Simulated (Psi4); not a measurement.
**C4H5N (pyrrole) at r2SCAN/def2-SVP**

What is the energy change on altering one bond length of C4H5N (pyrrole) at r2SCAN/def2-SVP? 

Program for the calculation: Psi4 1.11.

**What is known from experiment.**

Electron energy loss spectroscopy of the gas, at a resolution of 18 meV, places the N-H stretch $\nu_1$, the stiffest mode, at 437 meV and the N-H out-of-plane bend $\nu_{16}$, the softest, at 59 meV [2]. The C-H out-of-plane bends $\nu_{11}$, $\nu_{13}$ and $\nu_{14}$ form a group centred near 89 meV [2], a value for the unresolved group and not for a separately resolved mode. The stretch is an anharmonic fundamental, and a harmonic calculation should come out higher by roughly 20 meV.

Excitation curves of the vibrations in the same experiment show temporary anion resonances centred at about 2.45 eV, assigned to $\pi_1^*(b_1)$, and 3.5 eV, assigned to $\pi_2^*(a_2)$ [2]. These are electron attachment energies above the vacuum level; they lie in the continuum and are not to be equated with virtual orbital energies.

The positron binding energy is $165 \pm 10$ meV, from energy-resolved annihilation in the gas, where binding shifts the C-H stretch resonance down to a peak near 0.2 eV [1]. Significant annihilation also occurs over a broad range without fundamental modes, which makes the fit less certain [1].

Sources

[1] "Positron annihilation and binding in aromatic and other ring molecules" (2023, arXiv:2312.02779)
[2] "Coupling of distant parts of pyrrole molecule through virtual and resonant states" (2022, arXiv:2208.13539)

This is context; the session makes no direct comparison.

### 1 The molecule

C4H5N has 10 atoms, charge 0, and is taken as a singlet. SMILES: `c1cc[nH]c1`. The coordinates come from a PBE0-D4/def2-TZVP relaxation.

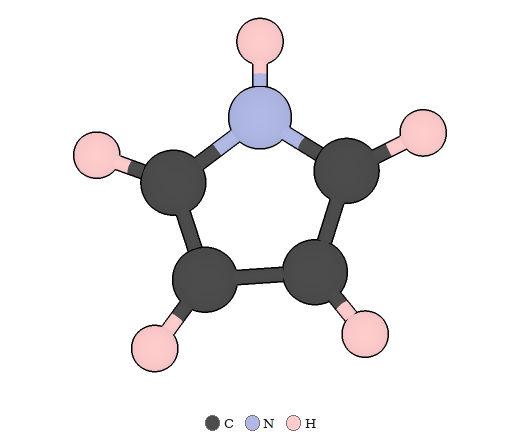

The structure, seen from a chosen angle (carbon dark grey, nitrogen light blue, hydrogen pink).

### 2 Energy and forces at r2SCAN/def2-SVP

Contents of c4h5n.xyz:

```xyz
10
C4H5N
C      0.384600     0.594100    -0.956400
C      0.750200    -0.724400    -0.589800
C      0.090300    -1.022300     0.574600
N     -0.655400     0.066100     0.918400
C     -0.486100     1.056300    -0.003400
H      0.721300     1.143400    -1.821400
H      1.421500    -1.381800    -1.119400
H      0.092400    -1.914300     1.179700
H     -1.241900     0.129000     1.729700
H     -0.993800     2.002600     0.090700
```

Contents of run.py:

```python
import psi4

psi4.set_memory(1600000000)
psi4.set_num_threads(1)
psi4.set_output_file('output.dat', False)

with open('c4h5n.xyz') as f:
    atoms = ''.join(f.readlines()[2:])
m = psi4.geometry('0 1\n' + atoms + 'symmetry c1\nno_reorient\nno_com')

psi4.set_options({
    'basis': 'def2-SVP',
    'puream': True,
    'e_convergence': 1e-09,
    'd_convergence': 1e-08,
    'scf_type': 'pk',
    'dft_radial_points': 99,
    'dft_spherical_points': 590,
})

energy_value, wavefunction = psi4.gradient('R2SCAN', return_wfn=True)
print('gradient / Eh bohr^-1')
print(energy_value.np.round(6))
print(f'energy = {wavefunction.energy():.10f} Eh')
```

Run with:

```sh
$ python run.py
```

output.dat:

```text
[...]
  Running in c1 symmetry.
[...]
  Nuclear repulsion =  161.734864063550646
[...]
  Multiplicity = 1
[...]
  Nalpha       = 18
  Nbeta        = 18
[...]
    Number of basis functions: 95
[...]
   @RKS iter   1:  -209.50881590040160    2.41113e-01   8.57160e-03 ADIIS/DIIS
[...]
   @RKS iter  11:  -209.89428029074037   -1.10845e-12   6.12161e-09 DIIS
[...]
    Orbital Energies [Eh]
    ---------------------
    Doubly Occupied:
       1A    -14.216416     2A    -10.059327     3A    -10.059318
       4A    -10.023181     5A    -10.022966     6A     -0.933849
       7A     -0.728993     8A     -0.677233     9A     -0.551485
      10A     -0.526341    11A     -0.505574    12A     -0.393942
      13A     -0.387680    14A     -0.378065    15A     -0.350880
      16A     -0.339313    17A     -0.219996    18A     -0.190373
[...]
  @RKS Final Energy:  -209.89428029074037
   => Energetics <=
    Nuclear Repulsion Energy =            161.7348640635506456
    One-Electron Energy =                -602.3204391851976425
    Two-Electron Energy =                 261.0428707104246655
    DFT Exchange-Correlation Energy =     -30.3515758795180197
    Empirical Dispersion Energy =           0.0000000000000000
    VV10 Nonlocal Energy =                  0.0000000000000000
    Total Energy =                       -209.8942802907403689
[...]
 Multipole Moments:
 ------------------------------------------------------------------------------------
     Multipole            Electronic (a.u.)      Nuclear  (a.u.)        Total (a.u.)
 ------------------------------------------------------------------------------------
 L = 1.  Multiply by 2.5417464519 to convert [e a0] to [Debye]
 Dipole X            :         -0.1762162           -0.2915847           -0.4678009
 Dipole Y            :          0.3075632           -0.2573807            0.0501825
 Dipole Z            :         -0.5588305            1.2058342            0.6470038
 Magnitude           :                                                    0.7999811
[...]
  -Total Gradient:
     Atom            X                  Y                   Z
    ------   -----------------  -----------------  -----------------
       1       -0.004035135897     0.000868071790     0.005288290648
       2       -0.003779800109    -0.000042708889     0.005526175896
       3        0.001325108469     0.003712427376    -0.004437844461
       4        0.001548781214    -0.000156526749    -0.002163220735
       5        0.003595041400    -0.004321517717    -0.002281963387
       6       -0.002476894880    -0.003869425716     0.006247030042
       7       -0.004847150042     0.004670385274     0.003869547855
       8        0.000138028716     0.006454179479    -0.004604808418
       9        0.004725470353    -0.000513566683    -0.006535235975
      10        0.003786301702    -0.006799086121    -0.000879983023
[...]
```

On the terminal:

```text
gradient / Eh bohr^-1
[[-4.035e-03  8.680e-04  5.288e-03]
 [-3.780e-03 -4.300e-05  5.526e-03]
 [ 1.325e-03  3.712e-03 -4.438e-03]
 [ 1.549e-03 -1.570e-04 -2.163e-03]
 [ 3.595e-03 -4.322e-03 -2.282e-03]
 [-2.477e-03 -3.869e-03  6.247e-03]
 [-4.847e-03  4.670e-03  3.870e-03]
 [ 1.380e-04  6.454e-03 -4.605e-03]
 [ 4.725e-03 -5.140e-04 -6.535e-03]
 [ 3.786e-03 -6.799e-03 -8.800e-04]]
energy = -209.8942802907 Eh
```

Wall time 52 s (1 thread of Intel Xeon Platinum 8488C (Sapphire Rapids), shared host); peak memory 0.86 GiB.

### 3 The distorted shape at the same level

Contents of c4h5n.py:

```python
import psi4

psi4.set_memory('1600 MB')
psi4.set_num_threads(1)
psi4.set_output_file('output.dat', False)

m = psi4.geometry("""
0 1
C     -0.019451    -0.065079     0.081629
C      0.346149    -1.383579     0.448229
C     -0.313751    -1.681479     1.612629
N     -1.059451    -0.593079     1.956429
C     -0.890151     0.397121     1.034629
H      0.721300     1.143400    -1.821400
H      1.017449    -2.040979    -0.081371
H     -0.311651    -2.573479     2.217729
H     -1.645951    -0.530179     2.767729
H     -1.397851     1.343421     1.128729
symmetry c1
no_reorient
no_com
""")

options = {'basis': 'def2-SVP', 'puream': True, 'e_convergence': 1e-09, 'd_convergence': 1e-08, 'scf_type': 'pk', 'dft_radial_points': 99, 'dft_spherical_points': 590}
psi4.set_options(options)

result, w = psi4.gradient('r2scan', molecule=m, return_wfn=True)
psi4.oeprop(w, 'MULLIKEN_CHARGES', 'LOWDIN_CHARGES', 'WIBERG_LOWDIN_INDICES', title='R2SCAN')
print('gradient / Eh bohr^-1')
print(result.np.round(6))
print(f'energy = {w.energy():.10f} Eh')
```

Run with:

```sh
$ python c4h5n.py
```

output.dat:

```text
[...]
  Running in c1 symmetry.
[...]
  Nuclear repulsion =  158.383329849751419
[...]
  Multiplicity = 1
[...]
  Nalpha       = 18
  Nbeta        = 18
[...]
    Number of basis functions: 95
[...]
   @RKS iter   1:  -209.01310929077349    5.18078e-01   9.95753e-03 DIIS/ADIIS
[...]
   @RKS iter  14:  -209.70573426557974   -2.89901e-12   5.43113e-09 DIIS
[...]
    Orbital Energies [Eh]
    ---------------------
    Doubly Occupied:
       1A    -14.232108     2A    -10.084383     3A    -10.077373
       4A    -10.076626     5A    -10.042980     6A     -0.950924
       7A     -0.743543     8A     -0.691280     9A     -0.559399
      10A     -0.523474    11A     -0.514344    12A     -0.402440
      13A     -0.393141    14A     -0.393050    15A     -0.359560
      16A     -0.246685    17A     -0.234346    18A     -0.204570
[...]
  @RKS Final Energy:  -209.70573426557974
   => Energetics <=
    Nuclear Repulsion Energy =            158.3833298497514193
    One-Electron Energy =                -595.0496216584765534
    Two-Electron Energy =                 257.0937568736264893
    DFT Exchange-Correlation Energy =     -30.1331993304810943
    Empirical Dispersion Energy =           0.0000000000000000
    VV10 Nonlocal Energy =                  0.0000000000000000
    Total Energy =                       -209.7057342655797356
[...]
 Multipole Moments:
 ------------------------------------------------------------------------------------
     Multipole            Electronic (a.u.)      Nuclear  (a.u.)        Total (a.u.)
 ------------------------------------------------------------------------------------
 L = 1.  Multiply by 2.5417464519 to convert [e a0] to [Debye]
 Dipole X            :         26.3903259          -27.0156853           -0.6253594
 Dipole Y            :         43.6104414          -43.8557529           -0.2453115
 Dipole Z            :        -68.7835102           69.8615025            1.0779922
 Magnitude           :                                                    1.2701651
[...]
  -Total Gradient:
     Atom            X                  Y                   Z
    ------   -----------------  -----------------  -----------------
       1       -0.011922920042    -0.008236132217     0.022985718212
       2       -0.015893331099    -0.000883175853     0.023743095287
       3        0.003241389926    -0.001813409370    -0.003462847119
       4       -0.001205761324     0.000809555477     0.001190731169
       5        0.004918166972    -0.021506434344     0.007510683042
       6        0.017193635799     0.027363927335    -0.043703232177
       7       -0.004711451220     0.005465452491     0.003130448922
       8       -0.000913523710     0.007101787505    -0.003514167216
       9        0.005531973412    -0.001669176588    -0.006922029369
      10        0.003756565001    -0.006548949028    -0.001007629945
[...]
  Mulliken Charges: (a.u.)
   Center  Symbol    Alpha    Beta     Spin     Total
       1     C     3.01543  3.01543  0.00000 -0.03086
       2     C     3.05278  3.05278  0.00000 -0.10555
       3     C     2.98057  2.98057  0.00000  0.03886
       4     N     3.56192  3.56192  0.00000 -0.12383
       5     C     2.99564  2.99564  0.00000  0.00872
       6     H     0.51617  0.51617  0.00000 -0.03235
       7     H     0.48408  0.48408  0.00000  0.03183
       8     H     0.48469  0.48469  0.00000  0.03061
       9     H     0.42722  0.42722  0.00000  0.14556
      10     H     0.48150  0.48150  0.00000  0.03701
[...]
```

On the terminal:

```text
gradient / Eh bohr^-1
[[-0.011923 -0.008236  0.022986]
 [-0.015893 -0.000883  0.023743]
 [ 0.003241 -0.001813 -0.003463]
 [-0.001206  0.00081   0.001191]
 [ 0.004918 -0.021506  0.007511]
 [ 0.017194  0.027364 -0.043703]
 [-0.004711  0.005465  0.00313 ]
 [-0.000914  0.007102 -0.003514]
 [ 0.005532 -0.001669 -0.006922]
 [ 0.003757 -0.006549 -0.001008]]
energy = -209.7057342656 Eh
```

Wall time 61 s (1 thread of Intel Xeon Platinum 8488C (Sapphire Rapids), shared host); peak memory 0.92 GiB.

### 4 Outcome

Level: r2SCAN/def2-SVP.

| quantity | value |
| --- | --- |
| first shape: total energy | -209.89428 Eh |
| first shape: dipole moment | 2.03 D |
| first shape: HOMO energy | -5.18 eV |
| first shape: LUMO energy | 0.50 eV |
| first shape: HOMO–LUMO gap | 5.68 eV |
| first shape: largest force on an atom | 0.416 eV/Å |
| distorted shape: total energy | -209.70573 Eh |
| distorted shape: dipole moment | 3.23 D |
| distorted shape: HOMO energy | -5.57 eV |
| distorted shape: LUMO energy | -3.92 eV |
| distorted shape: HOMO–LUMO gap | 1.64 eV |
| distorted shape: largest force on an atom | 2.795 eV/Å |
| energy change with the C1–H6 bond stretched from 1.079 to 2.373 Å | 5.131 eV |

One bond (distorted shape) is far stretched, which a spin-restricted single reference describes badly; a broken-symmetry solution may lie lower. With the C1–H6 bond stretched from 1.079 to 2.373 Å the energy rises by 5.13 eV (118 kcal/mol). The first shape isn't relaxed at this level, so the change isn't measured from a minimum. A restricted reference can't describe the breaking bond well at this length. The largest force (first shape) is 0.42 eV/Å: the shape isn't a stationary point for this species at this level.
